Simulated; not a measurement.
## Formation energy and levels of the substitutional impurity Na_Ca in CaO (Fm-3m)

Wanted: the transition levels of a substitutional impurity in CaO (Fm-3m), from a cell of 54 host atoms with 1 Ca taken out and 1 Na put in.

Calculated with an electronic-structure code; place-levels on r2SCAN runs: charge-transition levels and formation energies with image-charge correction and potential alignment at the atomic sites; PAW set soft_1.

## Step 1: Starting point

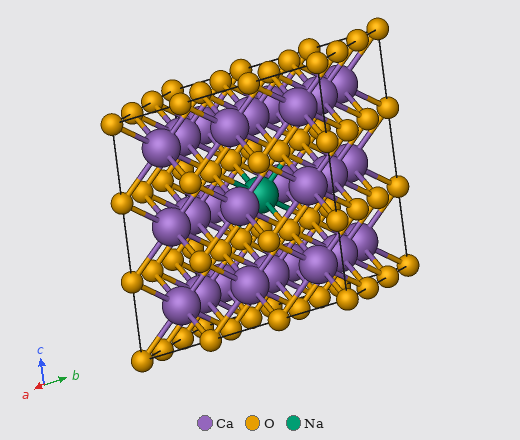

The cell as given, slightly off an axis (calcium purple, oxygen orange, sodium teal). Bonds to atoms that aren't drawn are left out. Some periodic images of atoms are drawn too.

The cell holds 54 atoms: 26 Ca, 27 O and 1 Na. Cell: a = 10.173 Å, b = 10.173 Å, c = 10.173 Å, α = 60.0°, β = 60.0°, γ = 60.0°. It derives from CaO (space group Fm-3m). Nearest the centre at fractional (0.667, 0.667, 0.333): Na51 at 0.00 Å, O28 at 2.40 Å, O44 at 2.40 Å, O32 at 2.40 Å, O34 at 2.40 Å, O46 at 2.40 Å, O50 at 2.40 Å, Ca21 at 3.39 Å.

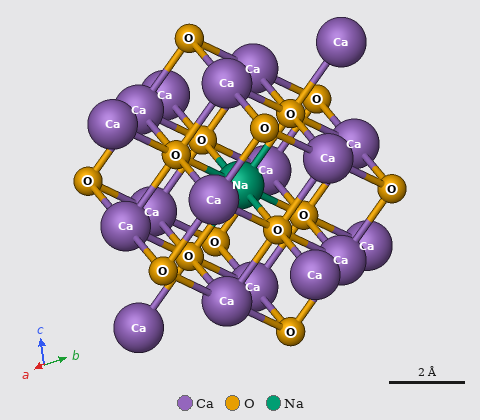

The atoms within 5 Å of the centre.

Known beforehand: the electronic dielectric constant, 3.85, and the static one, 16.67, computed on the host (DFPT, PBEsol, on the r2SCAN cell), and a cell off the functional's own equilibrium shifts the ionic part.

The cell's shortest repeat is 10.2 Å.

## Step 2: The runs of each charge state

A transition level is the Fermi level at which two charge states cost the same, so each charge needs its own total energy, at its own relaxed structure.

Each atom starts 0.05 Å or so off its site in a random direction: a symmetric start keeps its symmetry, and would miss off-centre moves and Jahn–Teller distortions. Forces are taken at one point at (¼, ¼, ¼). The cell holds 1 electron more than the neutral one, with a uniform background that keeps it neutral on the whole.

The sampling was tested on the host first: at the k-points planned (1x1x1 shifted 0.25 0.25 0.25) its energy lies 0.005 eV an atom from the dense-mesh value, under the bound of 0.02 eV set for this test; that bounds the host's error, not the defect's.

One state's input; the others differ in charge, spin, start and seed, and in occupations where the table says so.

Input file qm1.relax/input.yaml:

```yaml
crystal:
  lattice:
    - [0.0, 7.19307716, 7.19307716]
    - [7.19307716, 0.0, 7.19307716]
    - [7.19307716, 7.19307716, 0.0]
  atoms:
    - { symbol: Ca, position: [0.0, 0.0, 0.0] }
    - { symbol: O, position: [0.16666667, 0.16666667, 0.16666667] }
[... 6 atom lines left out ...]
    - { symbol: Ca, position: [0.0, 0.33333333, 0.33333333] }
[... 3 atom lines left out ...]
    - { symbol: Ca, position: [0.0, 0.66666667, 0.0] }
[... 1 atom line left out ...]
    - { symbol: Ca, position: [0.0, 0.66666667, 0.33333333] }
[... 5 atom lines left out ...]
    - { symbol: Ca, position: [0.33333333, 0.0, 0.33333333] }
[... 4 atom lines left out ...]
    - { symbol: O, position: [0.5, 0.5, 0.16666667] }
[... 1 atom line left out ...]
    - { symbol: O, position: [0.5, 0.5, 0.5] }
[... 3 atom lines left out ...]
    - { symbol: O, position: [0.5, 0.83333333, 0.16666667] }
    - { symbol: Ca, position: [0.33333333, 0.66666667, 0.33333333] }
    - { symbol: O, position: [0.5, 0.83333333, 0.5] }
    - { symbol: Ca, position: [0.33333333, 0.66666667, 0.66666667] }
[... 1 atom line left out ...]
    - { symbol: Ca, position: [0.66666667, 0.0, 0.0] }
[... 1 atom line left out ...]
    - { symbol: Ca, position: [0.66666667, 0.0, 0.33333333] }
[... 4 atom lines left out ...]
    - { symbol: O, position: [0.83333333, 0.5, 0.16666667] }
    - { symbol: Ca, position: [0.66666667, 0.33333333, 0.33333333] }
    - { symbol: O, position: [0.83333333, 0.5, 0.5] }
    - { symbol: Ca, position: [0.66666667, 0.33333333, 0.66666667] }
[... 1 atom line left out ...]
    - { symbol: Ca, position: [0.66666667, 0.66666667, 0.0] }
    - { symbol: O, position: [0.83333333, 0.83333333, 0.16666667] }
    - { symbol: Na, position: [0.66666667, 0.66666667, 0.33333333] }
[... 1 atom line left out ...]
    - { symbol: Ca, position: [0.66666667, 0.66666667, 0.66666667] }
    - { symbol: O, position: [0.83333333, 0.83333333, 0.83333333] }
  host:
    repeats: [3, 3, 3]
    atoms:
      - { symbol: Ca, position: [0.0, 0.0, 0.0] }
      - { symbol: O, position: [0.5, 0.5, 0.5] }
total_charge: -1
basis:
  ecutwfc: 500
  xc_grid: 2
hamiltonian:
  xc: r2scan
  pseudopotentials: { kind: paw, paw: { folder: soft_1 } }
kpoints:
  mp_grid: { grid: [1, 1, 1], shift: [0.25, 0.25, 0.25] }
scf:
  occupations: { method: fixed }
  max_iter: 80
output:
  forces: true
  charged_corrections:
    epsilon: 3.85
    static_epsilon: 16.67
    defect_position: [0.666667, 0.666667, 0.333333]
relax:
  f_tol: 0.02
  max_steps: 80
  random_displacement: { amplitude: 0.05, seed: 2958 }
checkpoint:
  write: "../qm1.relax.run"
  compress: false
  write_wavefunctions: true
  write_every: 100000
```

The run is started by

```
> dft run input.yaml --threads 8 --pin off --max-ram 15073MiB --backend cpu --events-out ev --progress --plain --runs-dir out
```

The relaxed structure is kept and the sampling changed to a 2×2×2 shifted mesh.

The run of this state that the levels use, under r2SCAN:

Input file qm1.point/input.yaml:

```yaml
crystal:
  checkpoint: "../qm1.relax.run"
  host: checkpoint
total_charge: -1
basis:
  ecutwfc: 500
  xc_grid: 2
hamiltonian:
  xc: r2scan
  pseudopotentials: { kind: paw, paw: { folder: soft_1 } }
kpoints:
  mp_grid: { grid: [2, 2, 2], shift: [0.5, 0.5, 0.5] }
scf:
  occupations: { method: fermi_dirac, width: 0.01 }
  max_iter: 80
output:
  forces: true
  eigenvalues: true
  charged_corrections:
    epsilon: 3.85
    static_epsilon: 16.67
    defect_position: [0.666667, 0.666667, 0.333333]
  eigenstates: { localisation: true }
  populations: true
  band_densities: [{ bands: [v1, v1] }, { bands: [c1, c1] }]
  write_density: true
  write_potential: true
  volumetric_format: npy
checkpoint:
  read: "../qm1.relax.run"
  write: "../qm1.point.run"
  compress: false
  write_wavefunctions: false
  write_every: 100000
```

Relaxations under r2SCAN at one point at (¼, ¼, ¼); times on 8 threads of Arm Neoverse N1, shared host:

```
charge  moment (μB)  occupations        outcome  steps  largest displacement against the far atoms (Å)     time
    −1            0        fixed      converged      5                                            0.08     80 s
     0            1        fixed      converged      4                                            0.08  3.7 min
    +1            0        fixed  not converged      -                                               -     73 s
    +1            0  fermi-dirac      converged      4                                            0.08     98 s
    +1            2        fixed      converged      4                                            0.08  2.9 min
```

Single points under r2SCAN at a 2×2×2 shifted mesh; times on 8 threads of Arm Neoverse N1, shared host:

```
charge  moment (μB)  occupations    outcome     time
    −1            0  fermi-dirac  converged     85 s
     0            1  fermi-dirac  converged  4.1 min
    +1            0  fermi-dirac  converged  1.7 min
    +1            2  fermi-dirac  converged  4.1 min
```

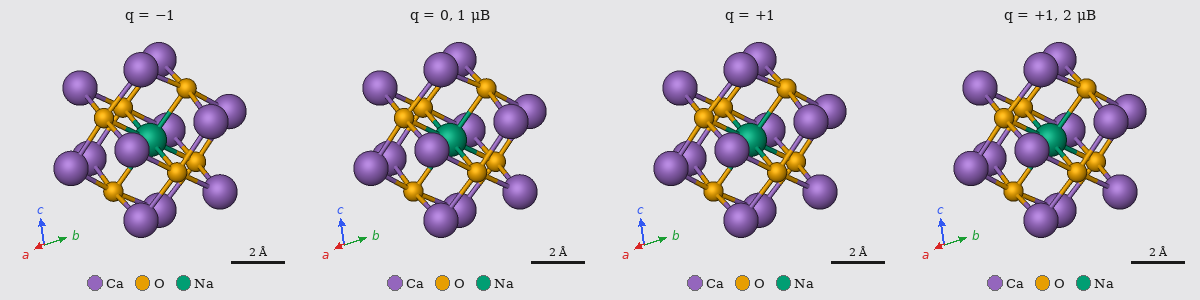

The structures near the centre after relaxation with r2SCAN, by charge.

Distances (Å) from Na51 to the nearest atoms after relaxation with r2SCAN:

```
charge  moment (μB)      1.      2.      3.      4.      5.      6.
    −1            0  O 2.48  O 2.48  O 2.48  O 2.48  O 2.48  O 2.48
     0            1  O 2.47  O 2.48  O 2.48  O 2.48  O 2.48  O 2.48
    +1            0  O 2.48  O 2.48  O 2.48  O 2.48  O 2.48  O 2.48
    +1            2  O 2.48  O 2.48  O 2.48  O 2.48  O 2.48  O 2.48
```

## Step 3: Placing the levels, r2SCAN

A charged cell interacts with its images and the background, and its potential has another zero than the host's. place-levels removes the first by a point-charge model, screened by the static dielectric constant since the ions have relaxed around the charge, and the second by comparing potentials at atoms far from the defect.

The host is a run of the defect-free crystal in the same cutoffs, grids and k-points, so that basis and sampling errors cancel in part in the differences. The host is run in a cell of 2 atoms on a matching mesh. Its band edges are searched through the zone by a band path, so the gap is smaller than, or equal to, that on the mesh. Chemical potentials are energies per atom of Ca (fcc) and Na (bcc), run with the same functional and cutoff.

Input file levels.point.yaml:

```yaml
host:
  run: host.point.run
states: [qm1.point.run, q0_M1.point.run, qp1.point.run, qp1_M2.point.run]
geometry_from:
  qm1.point.run: qm1.relax.run
  q0_M1.point.run: q0_M1.relax.run
  qp1.point.run: qp1.relax_smeared.run
  qp1_M2.point.run: qp1_M2.relax.run
chemical_potentials:
  Ca:
    energy: -1821.671293
    dataset: <sha256 of the dataset>
  Na:
    energy: -1488.616329
    dataset: <sha256 of the dataset>
epsilon: 3.85
static_epsilon: 16.67
vertical:
  - { from: qm1.point.run, to: qm1.point_neutral.run }
  - { from: qp1.point.run, to: qp1.point_neutral.run }
  - { from: qp1_M2.point.run, to: qp1_M2.point_neutral.run }
```

The run is started by

```
> dft place-levels levels.point.yaml -- --threads 8 --pin off --max-ram 15073MiB
```

Numbers of over 12 decimals in the logs are rounded to 6 here.

Output:

```text
[... repeated set-up lines and file paths are left out, and long positions are rounded to six places ...]
(+1/0) 0.000 eV above the valence edge (-0.161 eV without the band-filling correction), 4.197 eV under the conduction edge
(0/-1) 0.042 eV above the valence edge, 4.155 eV under the conduction edge
formation energy of charge +1: +4.851 eV with the Fermi level at the valence edge
formation energy of charge 0: +4.851 eV with the Fermi level at the valence edge
formation energy of charge -1: +4.894 eV with the Fermi level at the valence edge
vertical -1 to 0: no energy, since no alignment is typed
  the change from vertical[0].from (qm1.point.run) to vertical[0].to (qm1.point_neutral.run): by its potential at epsilon 3.85 it stands at 0.668 0.667 0.333, with an rms radius of about 6.8 Å (4.0 3.9 3.9 Å across the planes of the cell's vectors); [...]
vertical +1 to 0: no energy, since no alignment is typed
  the change from vertical[1].from (qp1.point.run) to vertical[1].to (qp1.point_neutral.run): by its potential at epsilon 3.85 it is spread over the cell along a vector, with an rms radius of about 6.9 Å (4.0 4.0 4.0 Å across the planes of the cell's [...]
vertical +1 to 0: no energy, since no alignment is typed
  the change from vertical[2].from (qp1_M2.point.run) to vertical[2].to (qp1_M2.point_neutral.run): by its potential at epsilon 3.85 it stands at 0.670 0.667 0.335, with an rms radius of about 6.6 Å (3.8 3.8 3.8 Å across the planes of the cell's vectors); [...]
  edges by r2scan, gap 4.197 eV; the host is sampled to repeats of 20.35 Å
  the defect's cells are sampled to repeats of 20.35 Å, like sampling
[...]
of states[1] (q0_M1.point.run): its alignment with the host at atomic sites is doubtful: the cell is too small to show whether the defect's potential has decayed: take a larger one; stability_check_not_made
  of states[0] (qm1.point.run): it parts from the run at its places by a charge that spreads by about 4 Å along one vector (1.4 Å or more is wide), by its potential at epsilon 3.85, taken for that of held ions (one typed too small widens it), where the cell [...]
  of states[3] (qp1_M2.point.run): it parts from the run at its places by a charge that spreads by about 3.8 Å along one vector (1.4 Å or more is wide), by its potential at epsilon 3.85, taken for that of held ions (one typed too small widens it), where the [...]
  of vertical[0].from (qm1.point.run): it parts from the run at its places by a charge that spreads by about 4 Å along one vector (1.4 Å or more is wide), by its potential at epsilon 3.85, taken for that of held ions (one typed too small widens it), where the [...]
  vertical[0].to (qm1.point_neutral.run): levels filled in part (TS 0.005 eV): its energy is of no whole electron's
  of vertical[0].to (qm1.point_neutral.run): stability_check_not_made
  vertical[1].from (qp1.point.run): levels filled in part (TS 0.015 eV): its energy is of no whole electron's
  of vertical[1].from (qp1.point.run): it parts from the run at its places by a charge that spreads by about 4 Å along one vector (1.4 Å or more is wide), by its potential at epsilon 3.85, taken for that of held ions (one typed too small widens it), where the [...]
  vertical[1].to (qp1.point_neutral.run): levels filled in part (TS 0.005 eV): its energy is of no whole electron's
  of vertical[1].to (qp1.point_neutral.run): stability_check_not_made
  vertical[2].from (qp1_M2.point.run): levels filled in part (TS 0.005 eV): its energy is of no whole electron's
  of vertical[2].from (qp1_M2.point.run): stability_check_not_made; [...]
  vertical[2].to (qp1_M2.point_neutral.run): levels filled in part (TS 0.005 eV): its energy is of no whole electron's
  of vertical[2].to (qp1_M2.point_neutral.run): stability_check_not_made
```

The job ended after 0.7 s (8 threads of Arm Neoverse N1, shared host).

Levels between the charges placed, in eV above the valence top:

```
        gap (eV)  (+1/0)  (0/−1)
r2SCAN      4.20    0.00    0.04
```

Corrections by state:

```
charge  moment (μB)  image terms and alignment (eV)  band filling (eV)  ε used  over the lowest of its charge, as the program ranks them, band filling apart (eV)
    +1          0.0                          -0.246             -0.161   16.67                                                                              0.000
     0          1.0                           0.000                  -       -                                                                              0.000
    −1          0.0                           0.335                  -   16.67                                                                              0.000
    +1          2.0                          -0.238                  -   16.67                                                                              0.003
```

The charged structures listed were also run neutral, and place-levels reads from each pair, by the potential or the spins, how wide the charge is by which they differ; that can be the carrier of either run.

```
charge  rms radius (Å)  spread where it is widest against the cell (Å)  wide from (Å)  reading
    +1             6.9                                            4.01           1.44     wide
    −1             6.8                                            3.96           1.44     wide
```

The neutral runs of these pairs need not share the spin of the lowest neutral state, and very wide values only mean spread over the cell.

From the program's caveats on the states, each cut to its opening words:

- charge +1: how wide its charge is, is not read beside other atoms or cores, and a band state would take no correction
- charge +1: a band-filling correction moves a carrier to the host's band edge, which changes its energy by -0.161 eV
- charge +1, 0 (1 μB), −1, +1 (2 μB): its alignment with the host at atomic sites is doubtful: the cell is too small to show whether the defect's potential has decayed: take a larger one
- charge 0 (1 μB), +1 (2 μB): flagged: stability check not made
- charge −1: it parts from the run at its places by a charge that spreads by about 4 Å along one vector (1.4 Å or more is wide), by its potential at epsilon 3.85, taken for [...]
- charge +1 (2 μB): it parts from the run at its places by a charge that spreads by about 3.8 Å along one vector (1.4 Å or more is wide), by its potential at epsilon 3.85, taken [...]

The host's formation energy from the elements is -3.216 eV per atom; it sets how far the chemical potentials can move.

Limit set by the element alone; other compounds of these elements are not counted. Chemical potentials from the elements' reference states: Ca 0.00 eV, O -6.43 eV, Na 0.00 eV. Formation energies (Ca-rich), with the Fermi level at the valence top and at the conduction bottom (gap 4.20 eV):

```
charge  at valence top (eV)  at conduction bottom (eV)  correction included (eV)
    +1                 4.85                       9.05                     -0.41
     0                 4.85                       4.85                      0.00
    −1                 4.89                       0.70                      0.34
```

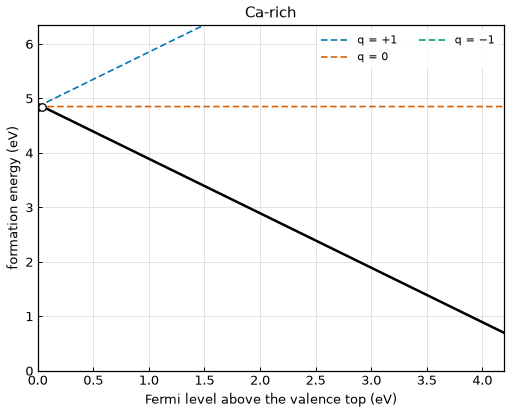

Formation energy against Fermi level; the thick line follows the lowest charge state and circles mark the transition levels.

Limit set by the element alone; other compounds of these elements are not counted. Chemical potentials from the elements' reference states: O 0.00 eV, Ca -6.43 eV, Na 0.00 eV. Formation energies (O-rich), with the Fermi level at the valence top and at the conduction bottom (gap 4.20 eV):

```
charge  at valence top (eV)  at conduction bottom (eV)  correction included (eV)
    +1                -1.58                       2.62                     -0.41
     0                -1.58                      -1.58                      0.00
    −1                -1.54                      -5.74                      0.34
```

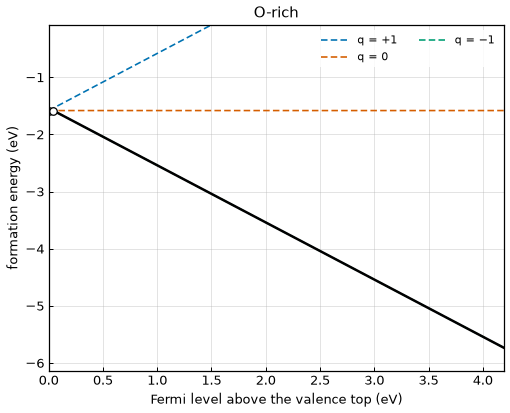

Formation energy against Fermi level; the thick line follows the lowest charge state and circles mark the transition levels.

Charge transition levels, in eV, zero at the valence-band top of the host:

```
       conduction bottom  valence top
Na_Ca               4.20         0.00
```

```
        level  energy (eV)
Na_Ca  (+1/0)         0.00
Na_Ca  (0/−1)         0.04
```

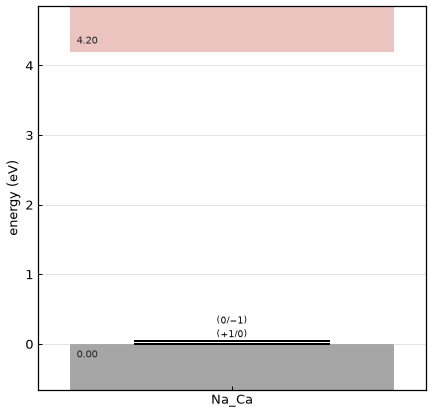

Charge transition levels. Shaded: valence and conduction bands.

## Step 4: Summary of results

```
gap of the host                                                          : 4.20 eV (r2SCAN)
level (plus 1/0)                                                         : 0.00 eV above the valence top (-0.16 eV above the valence top without the band-filling term)
level (0/minus 1)                                                        : 0.04 eV above the valence top
lowest of the charges placed, just above the valence top (0.02 eV)       : 0
lowest of the charges placed, just below the conduction bottom (0.02 eV) : −1
lowest formation energy at mid-gap of the charges run, Ca-rich           : 2.79 eV
lowest formation energy at mid-gap of the charges run, O-rich            : -3.64 eV
```

In words: Of the charges placed (−1, 0 and +1), the lowest changes at 0.04 eV (0/−1) above the valence top, in a gap of 4.20 eV. (0/−1) lies nearer to a band edge than the share of the finite-size correction in it (0.34 eV), and that correction holds for a localised charge alone. (0/−1) lies 0.04 eV from a band edge, less than the doubt on such levels. Charges below −1 were not placed, so these runs say nothing of levels that involve them. States placed: +1 at 0 μB and 2 μB; 0 at 1 μB; −1 at 0 μB. Other spin states or structures, where not listed, weren't placed. The program finds carriers beyond a band edge of the host and adds a band-filling term at charge +1 (-0.16 eV); steps to such a charge show no bound level, and a defect level inside a band would be read the same way. Na is taken at its element; compounds, which aren't counted here, bound the chemical potentials and would shift these formation energies. The lowest formation energy (O-rich) is negative across the gap, so the defect would form by itself: these chemical potentials lie beyond what competing compounds allow, or the host is unstable against it. The program doubts the alignment of potentials for at least one state, a sign that the cell is small. Limits: r2SCAN makes the gap too small and tends to spread out bound carriers; where a gas molecule sets a chemical potential or the host's formation energy, its binding is uncorrected.

[Logs are printed without paths, hosts, clocks, repeated set-up lines and the standing remarks that a program may print on its own settings, such as how far it seeks lower states.]

[Hosts, paths, dates, database ids (printed as entryN), source tags and the programs' standing remarks are cut or masked in the printed files.]

[Where a table of states has a column of steps, it counts the stored structures, which are thinned; the runs took as many ionic steps or more.]

[A defect's name tells the site on which it was built; relaxed atoms can leave that site.]

[For some hosts the program warned that the k-mesh of the response run may be too coarse for force constants and the static dielectric constant; such warnings are not shown here.]
